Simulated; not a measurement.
# Thermal expansion of Ag

Silver (Ag) in the cubic space group Fm3̄m, with a = 4.055 Å. Computed with PBEsol phonons from the program in the quasi-harmonic approximation.

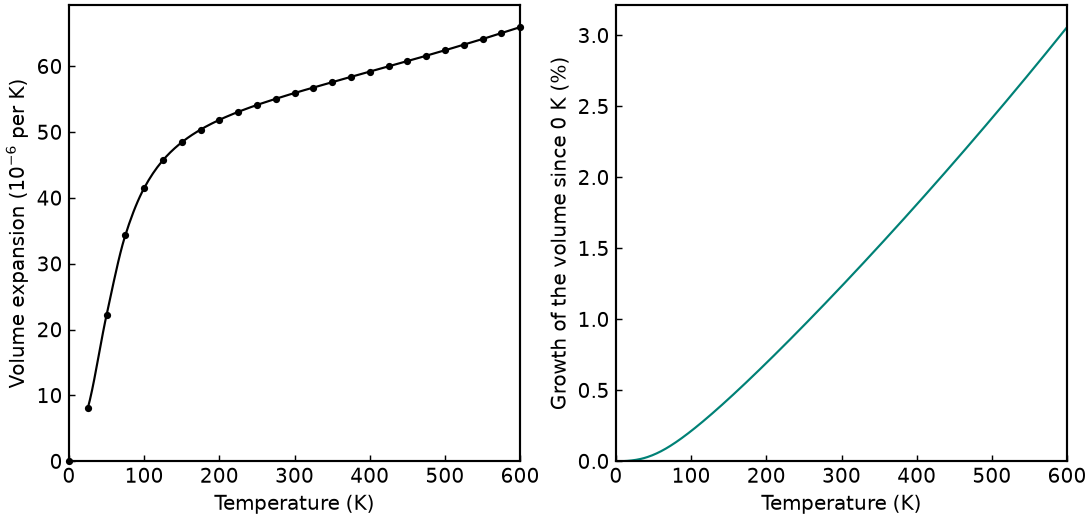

At 300 K the volume grows by 56.0 × 10⁻⁶ per kelvin, which is 18.7 × 10⁻⁶ for a length. From 0 to 600 K the volume grows by 3.06 % in all. These are quasi-harmonic values: phonons at several volumes, no other anharmonic effects.

Measured cost: 95 s on 8 threads of Arm Neoverse V1, shared host (DFPT phonons, PBEsol, Ag, 1 atom, k-mesh 20×20×20, cutoff 420 eV, q-mesh 4×4×4).
